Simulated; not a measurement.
# BH3+ (doublet): one geometry, many settings

What do other methods and options give for BH3+ (doublet) at this geometry, and how long do they take?

Computed with an electronic-structure code, Gaussian basis. Level: the settings change from run to run.

14 further runs of the same task are left out: 2 for a known fault of the program, 8 that didn't finish, 4 set aside as unsound or not needed.

### 1 What is computed

The geometry is a PBE0/def2-TZVP stationary point (not a proven minimum).

4 atoms, charge 1, spin multiplicity 2.

Atoms are counted from 1 here; the program's logs count them from 0.

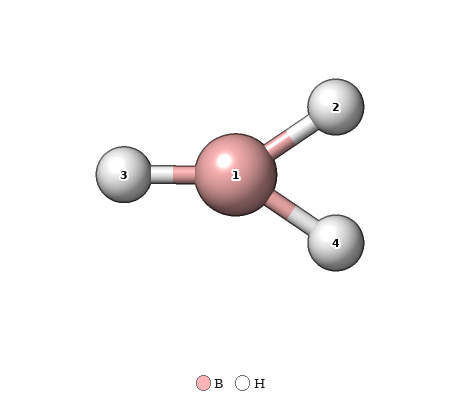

The geometry (boron pink, hydrogen white); atoms are numbered from 1 in the order of the file.

### 2 CCSD on UHF/6-31G

The input, in.yaml:

```yaml
crystal:
  periodic: [false, false, false]
  atoms:
    - {symbol: B, position_ang: [0.000000, 0.000000, 0.068140]}
    - {symbol: H, position_ang: [0.000000, 0.717784, -0.986606]}
    - {symbol: H, position_ang: [0.000000, 0.000000, 1.242354]}
    - {symbol: H, position_ang: [0.000000, -0.717784, -0.986606]}
basis:
  gaussian: {orbitals: 6-31G}
total_charge: 1
magnetization: {spin_polarized: true, initial_magnetization: 1}
correlation: {method: ccsd, electrons: outside_noble_gas}
accuracy: high
scf: {lower_state_search: off}
```

Run with:

```sh
dft run in.yaml --threads 1 --pin off --events-out ev --progress --plain --max-ram 2393MiB
```

What it wrote (excerpt; [...] marks lines left out):

```text
Functional definition: HF
  name "HF"
  cite "Fock, Z. Phys. 61, 126 (1930) doi:10.1007/BF01340294"
  parent pbe
[...]
349 factors; integrals over basis functions are off by at most 4.5e-9 eV
[...]
mean field -706.24400624 eV, -25.9539885200 hartree, gradient 1.0e-8 eV, S^2 0.757261; 0 other end points of the search recorded, 0 dependent functions left out
1 core orbitals not correlated: weight in the atoms' cores, before any rotation towards them, 1.000 or more for the frozen orbitals, at most 0.000 for the correlated occupied ones
reference -706.24400624 eV, -25.9539885200 hartree; 3, 2 occupied and 11, 12 virtual orbitals, 349 factors
second order -1.15955354 eV of doubles, -0.00000000 eV of singles
cycle   1  -1.45824215 eV  change   -3.0e-1 eV  update   4.1e-2
[...]
cycle  18  -1.60587767 eV  change   1.5e-10 eV  update  3.4e-10
Total energy: -707.84988391 eV, -26.0130034357 hartree
Checks for a lower state left out: stability, starts, cluster_reference, orbital_swaps, neighbouring_geometries, increment
```

Wall time 0.24 s (1 thread of Arm Neoverse V1, shared host).

From the report: ⟨S²⟩ of the determinant 0.757 (pure doublet: 0.75); correlation -1.6059 eV; T1 0.008; largest double amplitude 0.05.

### 3 CCSD on UHF/def2-TZVP

Edit in.yaml of step 2 so:

```diff
@@ -8,7 +8,5 @@
 basis:
-  gaussian: {orbitals: 6-31G}
+  gaussian: {orbitals: def2-TZVP}
 total_charge: 1
 magnetization: {spin_polarized: true, initial_magnetization: 1}
-correlation: {method: ccsd, electrons: outside_noble_gas}
-accuracy: high
-scf: {lower_state_search: off}
+correlation: {method: ccsd, electrons: valence}
```

Launched as before.

What it wrote (excerpt; [...] marks lines left out):

```text
Functional definition: HF
  name "HF"
  cite "Fock, Z. Phys. 61, 126 (1930) doi:10.1007/BF01340294"
  parent pbe
[...]
342 factors; integrals over basis functions are off by at most 1.5e-3 eV
[...]
mean field -707.16612241 eV, -25.9878756643 hartree, gradient 1.5e-6 eV, S^2 0.760102; 0 other end points of the search recorded, 0 dependent functions left out
1 core orbitals not correlated: weight in the atoms' cores, before any rotation towards them, 1.000 or more for the frozen orbitals, at most 0.000 for the correlated occupied ones
reference -707.16612241 eV, -25.9878756643 hartree; 3, 2 occupied and 45, 46 virtual orbitals, 342 factors
second order -2.14849290 eV of doubles, -0.00000000 eV of singles
cycle   1  -2.54614951 eV  change   -4.0e-1 eV  update   4.4e-2
[...]
cycle   9  -2.71166614 eV  change    5.1e-7 eV  update   3.1e-6
Total energy: -709.87778856 eV, -26.0875275570 hartree
```

It took 0.51 s on 1 thread of Arm Neoverse V1, shared host.

From the report: ⟨S²⟩ of the determinant 0.760 (pure doublet: 0.75); correlation -2.7117 eV; T1 0.011; largest double amplitude 0.04.

### 4 CISD/cc-pVDZ

Edit in.yaml of step 3 so:

```diff
@@ -8,5 +8,7 @@
 basis:
-  gaussian: {orbitals: def2-TZVP}
+  gaussian: {orbitals: cc-pVDZ}
 total_charge: 1
-magnetization: {spin_polarized: true, initial_magnetization: 1}
-correlation: {method: ccsd, electrons: valence}
+magnetization: {spin_polarized: false, initial_magnetization: 1}
+correlation: {active_space: {ras: {orbitals: [2, 1, 25], electrons: 5, max_holes: 2, max_particles: 2}, fixed_orbitals: true}}
+accuracy: high
+output: {forces: true}
```

Launched as before.

What it wrote (excerpt; [...] marks lines left out):

```text
Functional definition: HF
  name "HF"
  cite "Fock, Z. Phys. 61, 126 (1930) doi:10.1007/BF01340294"
  parent pbe
[...]
588 factors; integrals over basis functions are off by at most 2.8e-9 eV
[...]
mean field -706.83154911 eV, -25.9755803220 hartree, gradient 1.6e-8 eV, S^2 0.750000; 0 other end points of the search recorded, 0 dependent functions left out
reference -706.83154911 eV, -25.9755803220 hartree; 4, 3 occupied and 25, 26 virtual orbitals, 588 factors
state -709.32620223 eV, -26.0672571333 hartree
[...]
Total energy: -709.32620223 eV, -26.0672571333 hartree
Atom 0 at     0.000000     0.000000     0.068140 Å, force     0.000000    -0.000000    -0.105394 eV/Å
Atom 1 at     0.000000     0.717784    -0.986606 Å, force     0.000000     0.112157    -0.103015 eV/Å
Atom 2 at     0.000000     0.000000     1.242354 Å, force    -0.000000    -0.000000     0.311425 eV/Å
Atom 3 at     0.000000    -0.717784    -0.986606 Å, force     0.000000    -0.112157    -0.103015 eV/Å
Dipole moment:    -0.000000    -0.000000    -0.228471 e Å
```

It took 0.9 s on 1 thread of Arm Neoverse V1, shared host.

From the report: 2,148 determinants.

### 5 NEVPT2(1,8)/def2-SVP

The input, in.yaml:

```yaml
crystal:
  periodic: [false, false, false]
  atoms:
    - {symbol: B, position_ang: [0.000000, 0.000000, 0.068140]}
    - {symbol: H, position_ang: [0.000000, 0.717784, -0.986606]}
    - {symbol: H, position_ang: [0.000000, 0.000000, 1.242354]}
    - {symbol: H, position_ang: [0.000000, -0.717784, -0.986606]}
basis:
  gaussian: {orbitals: def2-SVP}
total_charge: 1
magnetization: {spin_polarized: false, initial_magnetization: 1}
correlation: {method: sc_nevpt2, electrons: valence, active_space: {window: {electrons: 1, orbitals: 8}}}
scf: {lower_state_search: off}
```

Same command.

What it wrote (excerpt; [...] marks lines left out):

```text
Functional definition: HF
  name "HF"
  cite "Fock, Z. Phys. 61, 126 (1930) doi:10.1007/BF01340294"
  parent pbe
[...]
301 factors; integrals over basis functions are off by at most 1.4e-3 eV
[...]
mean field -706.22165227 eV, -25.9531670267 hartree, gradient 1.1e-6 eV, S^2 0.750000; 0 other end points of the search recorded, 0 dependent functions left out
reference -706.22165227 eV, -25.9531670267 hartree; 4, 3 occupied and 25, 26 virtual orbitals, 301 factors
state -706.22165227 eV, -25.9531670267 hartree
state -706.22165227 eV, -25.9531670267 hartree; corrected -708.21960360 eV, -26.0265903838 hartree
WARN: 7 active orbitals are nearly empty or full. The corrections depend on them more than the energy does, and are more stable in an active space without them
Total energy: -708.21960360 eV, -26.0265903838 hartree
Checks for a lower state left out: stability, starts, cluster_reference, orbital_swaps, neighbouring_geometries, increment
```

Run time: 0.18 s. Hardware: 1 thread of Arm Neoverse V1, shared host.

From the report: 3 determinants; active occupations 1.00, 0.00, 0.00, 0.00, 0.00, 0.00, 0.00, 0.00. The report marks this result as in doubt.

### 6 HF/6-31++G**

The input, in.yaml:

```yaml
crystal:
  periodic: [false, false, false]
  atoms:
    - {symbol: B, position_ang: [0.000000, 0.000000, 0.068140]}
    - {symbol: H, position_ang: [0.000000, 0.717784, -0.986606]}
    - {symbol: H, position_ang: [0.000000, 0.000000, 1.242354]}
    - {symbol: H, position_ang: [0.000000, -0.717784, -0.986606]}
basis:
  gaussian: {orbitals: "6-31++G**"}
total_charge: 1
magnetization: {spin_polarized: true, initial_magnetization: 1}
hamiltonian: {xc: hf}
scf: {lower_state_search: off}
output: {orbitals: {seedname: orbitals}}
```

The command is unchanged.

What it wrote:

```text
Functional definition: HF
  name "HF"
  cite "Fock, Z. Phys. 61, 126 (1930) doi:10.1007/BF01340294"
  parent pbe
  exchange = exact_x
  correlation = 0
these checks for a lower state are left out or cut short: stability, starts, cluster_reference, orbital_swaps, neighbouring_geometries, increment
415 factors; their error is unknown
mean field evaluation 1: about -706.3902 eV, gradient 7.8e0 eV
mean field evaluation 2: about -706.8608 eV, gradient 2.0e0 eV
mean field evaluation 4: about -706.9042 eV, gradient 1.9e-1 eV
mean field evaluation 8: about -706.9032 eV, gradient 7.9e-5 eV
mean field -706.90319355 eV, -25.9782132068 hartree, gradient 6.4e-7 eV, S^2 0.757270; 0 other end points of the search recorded, 0 dependent functions left out
reference -706.90319355 eV, -25.9782132068 hartree; 4, 3 occupied and 33, 34 virtual orbitals, 415 factors
Total energy: -706.90319355 eV, -25.9782132068 hartree
Checks for a lower state left out: stability, starts, cluster_reference, orbital_swaps, neighbouring_geometries, increment
```

Run time: 0.09 s. Hardware: 1 thread of Arm Neoverse V1, shared host.

From the report: ⟨S²⟩ of the determinant 0.757 (pure doublet: 0.75).

### 7 HF/def2-TZVP

Edit in.yaml of step 6 so:

```diff
@@ -8,3 +8,3 @@
 basis:
-  gaussian: {orbitals: "6-31++G**"}
+  gaussian: {orbitals: def2-TZVP}
 total_charge: 1
@@ -13,2 +13,2 @@
 scf: {lower_state_search: off}
-output: {orbitals: {seedname: orbitals}}
+output: {forces: true, orbitals: {seedname: orbitals}}
```

Launched as before.

What it wrote (excerpt; [...] marks lines left out):

```text
Functional definition: HF
  name "HF"
  cite "Fock, Z. Phys. 61, 126 (1930) doi:10.1007/BF01340294"
  parent pbe
[...]
357 factors; their error is unknown
[...]
mean field -707.16612020 eV, -25.9878755830 hartree, gradient 1.3e-6 eV, S^2 0.760102; 0 other end points of the search recorded, 0 dependent functions left out
[...]
reference -707.16612020 eV, -25.9878755830 hartree; 4, 3 occupied and 45, 46 virtual orbitals, 357 factors
Total energy: -707.16612020 eV, -25.9878755830 hartree
Atom 0 at     0.000000     0.000000     0.068140 Å, force     0.000000    -0.000000    -0.070633 eV/Å
Atom 1 at     0.000000     0.717784    -0.986606 Å, force    -0.000000     0.027541     0.176057 eV/Å
Atom 2 at     0.000000     0.000000     1.242354 Å, force    -0.000000     0.000000    -0.281482 eV/Å
Atom 3 at     0.000000    -0.717784    -0.986606 Å, force    -0.000000    -0.027541     0.176057 eV/Å
Dipole moment:    -0.000000    -0.000000    -0.226327 e Å
Checks for a lower state left out: stability, starts, cluster_reference, orbital_swaps, neighbouring_geometries, increment
```

Wall time 0.15 s (1 thread of Arm Neoverse V1, shared host).

From the report: ⟨S²⟩ of the determinant 0.760 (pure doublet: 0.75).

### 8 CASCI(1,6)/def2-mTZVP

The input, in.yaml:

```yaml
crystal:
  periodic: [false, false, false]
  atoms:
    - {symbol: B, position_ang: [0.000000, 0.000000, 0.068140]}
    - {symbol: H, position_ang: [0.000000, 0.717784, -0.986606]}
    - {symbol: H, position_ang: [0.000000, 0.000000, 1.242354]}
    - {symbol: H, position_ang: [0.000000, -0.717784, -0.986606]}
basis:
  gaussian: {orbitals: def2-mTZVP, point_charges: [{charge: -0.50, position_ang: [3.136, 0.622, 0.795]}]}
total_charge: 1
magnetization: {spin_polarized: false, initial_magnetization: 1}
correlation: {active_space: {window: {electrons: 1, orbitals: 6}, fixed_orbitals: true, states: [{multiplicity: 2, weights: [1, 1, 0.5]}], root: 2}}
```

The command is unchanged.

What it wrote:

```text
Functional definition: HF
  name "HF"
  cite "Fock, Z. Phys. 61, 126 (1930) doi:10.1007/BF01340294"
  parent pbe
  exchange = exact_x
  correlation = 0
485 factors; integrals over basis functions are off by at most 2.3e-7 eV
mean field evaluation 1: about -708.4378 eV, gradient 9.3e0 eV
mean field evaluation 2: about -708.4356 eV, gradient 9.3e0 eV
mean field evaluation 4: about -708.8936 eV, gradient 3.3e-1 eV
mean field evaluation 8: about -708.8942 eV, gradient 7.8e-5 eV
mean field -708.89424641 eV, -26.0513830498 hartree, gradient 8.4e-7 eV, S^2 0.750000; 0 other end points of the search recorded, 0 dependent functions left out
reference -708.89424641 eV, -26.0513830498 hartree; 4, 3 occupied and 24, 25 virtual orbitals, 485 factors
state -708.89424641 eV, -26.0513830498 hartree
state -702.90300120 eV, -25.8312088495 hartree
state -697.81297265 eV, -25.6441537501 hartree
Total energy: -697.81297265 eV, -25.6441537501 hartree
```

Run time: 0.16 s. Hardware: 1 thread of Arm Neoverse V1, shared host.

From the report: 6 determinants; active occupations (of the averaged states) 0.40, 0.40, 0.20, 0.00, 0.00, 0.00.

### 9 CCSDTQ on ROHF/STO-3G

The input, in.yaml:

```yaml
crystal:
  periodic: [false, false, false]
  atoms:
    - {symbol: B, position_ang: [0.000000, 0.000000, 0.068140]}
    - {symbol: H, position_ang: [0.000000, 0.717784, -0.986606]}
    - {symbol: H, position_ang: [0.000000, 0.000000, 1.242354]}
    - {symbol: H, position_ang: [0.000000, -0.717784, -0.986606]}
basis:
  gaussian: {orbitals: STO-3G, point_charges: [{charge: 1.00, position_ang: [4.561, -0.564, 0.857]}]}
total_charge: 1
magnetization: {spin_polarized: false, initial_magnetization: 1}
correlation: {method: ccsdtq, electrons: valence}
```

The command is unchanged.

What it wrote (excerpt; [...] marks lines left out):

```text
Functional definition: HF
  name "HF"
  cite "Fock, Z. Phys. 61, 126 (1930) doi:10.1007/BF01340294"
  parent pbe
[...]
108 factors; integrals over basis functions are off by at most 1.7e-8 eV
[...]
mean field -695.16939688 eV, -25.5470041327 hartree, gradient 1.1e-6 eV, S^2 0.750000; 0 other end points of the search recorded, 0 dependent functions left out
[...]
1 core orbitals not correlated: weight in the atoms' cores, before any rotation towards them, 1.000 or more for the frozen orbitals, at most 0.000 for the correlated occupied ones
reference -695.16939688 eV, -25.5470041327 hartree; 3, 2 occupied and 4, 5 virtual orbitals, 108 factors
second order -0.85691276 eV of doubles, -0.02269347 eV of singles
cycle   1  -1.16588120 eV  change   -2.9e-1 eV  update   4.3e-2
[...]
cycle  12  -1.34201862 eV  change   -7.2e-8 eV  update   2.2e-7
Total energy: -696.51141551 eV, -25.5963224075 hartree
```

Wall time 1.2 s (1 thread of Arm Neoverse V1, shared host).

From the report: correlation -1.3420 eV; T1 0.014; largest double amplitude 0.06.

### 10 CCSD(T) on ROHF/6-31++G**

Edit in.yaml of step 9 so:

```diff
@@ -8,5 +8,5 @@
 basis:
-  gaussian: {orbitals: STO-3G, point_charges: [{charge: 1.00, position_ang: [4.561, -0.564, 0.857]}]}
+  gaussian: {orbitals: "6-31++G**"}
 total_charge: 1
 magnetization: {spin_polarized: false, initial_magnetization: 1}
-correlation: {method: ccsdtq, electrons: valence}
+correlation: {method: ccsd_t, electrons: outside_noble_gas}
```

Same command.

What it wrote (excerpt; [...] marks lines left out):

```text
Functional definition: HF
  name "HF"
  cite "Fock, Z. Phys. 61, 126 (1930) doi:10.1007/BF01340294"
  parent pbe
[...]
337 factors; integrals over basis functions are off by at most 1.3e-3 eV
[...]
mean field -706.80705268 eV, -25.9746800950 hartree, gradient 8.2e-7 eV, S^2 0.750000; 0 other end points of the search recorded, 0 dependent functions left out
1 core orbitals not correlated: weight in the atoms' cores, before any rotation towards them, 1.000 or more for the frozen orbitals, at most 0.000 for the correlated occupied ones
reference -706.80705268 eV, -25.9746800950 hartree; 3, 2 occupied and 33, 34 virtual orbitals, 337 factors
second order -1.96768111 eV of doubles, -0.06165347 eV of singles
cycle   1  -2.39599811 eV  change   -3.7e-1 eV  update   4.0e-2
[...]
cycle   9  -2.53279192 eV  change   -8.5e-7 eV  update   2.2e-6
perturbative correction -0.03774823 eV, -0.0013872219 hartree
Total energy: -709.37759283 eV, -26.0691457030 hartree
```

Run time: 0.42 s. Hardware: 1 thread of Arm Neoverse V1, shared host.

From the report: correlation -2.5705 eV; T1 0.015; largest double amplitude 0.04.

### 11 All runs side by side

 † marks a result that the program doubts.

| level | correlated | functions | energy (eV) | time |
| --- | --- | --- | --- | --- |
| CCSD on UHF/6-31G | outside noble gas | 15 | -707.8499 | 0.24 s |
| CCSD on UHF/def2-TZVP | valence | 49 | -709.8778 | 0.51 s |
| CISD/cc-pVDZ | outside noble gas | 29 | -709.3262 | 0.9 s |
| NEVPT2(1,8)/def2-SVP † | valence | 29 | -708.2196 | 0.18 s |
| HF/6-31++G** |  | 37 | -706.9032 | 0.09 s |
| HF/def2-TZVP |  | 49 | -707.1661 | 0.15 s |
| CASCI(1,6)/def2-mTZVP (excited root 2 of an average, beside a point charge) |  | 28 | -697.8130 | 0.16 s |
| CCSDTQ on ROHF/STO-3G (beside a point charge) | valence | 8 | -696.5114 | 1.2 s |
| CCSD(T) on ROHF/6-31++G** | outside noble gas | 37 | -709.3776 | 0.42 s |

### 12 Outcome

| quantity | value |
| --- | --- |
| runs | 9 |
| quickest | HF/6-31++G**, 0.09 s |
| slowest | CCSDTQ on ROHF/STO-3G (beside a point charge), 1.2 s |

Total energies in different bases, with other cores or another treatment of relativity can't be set against each other. CCSDTQ on ROHF/STO-3G (beside a point charge) took 13 times as long as HF/6-31++G**; the jobs differ in more than the method.
